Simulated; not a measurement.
# Structure of ZnBr₂

ZnBr₂ in the monoclinic space group C2/c, with a = 24.318 Å, b = 11.837 Å, c = 11.840 Å and β = 119.1°. This is the relaxed structure, by PBEsol.

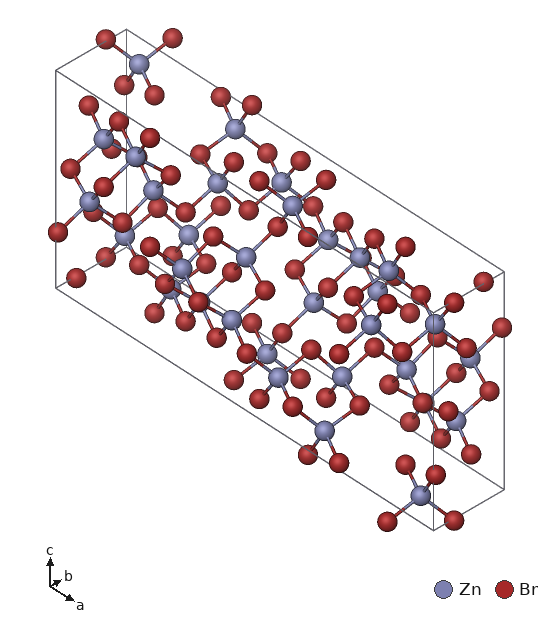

Thin lines mark the conventional cell. Atoms beyond the cell are drawn where they complete the neighbours of those inside.

Around each Zn lie four Br, at the corners of a tetrahedron, 2.40–2.41 Å away. The ZnBr₄ tetrahedra share corners with one another. Each Br is bound to two Zn.

The conventional cell holds 32 formula units in 2977.3 Å³, which makes a density of 4.02 g/cm³. Whether ZnBr₂ takes this structure at room conditions isn't tested here.

The run (cell relaxation, PBEsol, ZnBr2, 48 atoms, k-mesh 3×3×3, cutoff 420 eV) took 5.4 min on 4 threads of Arm Neoverse V2, shared host.
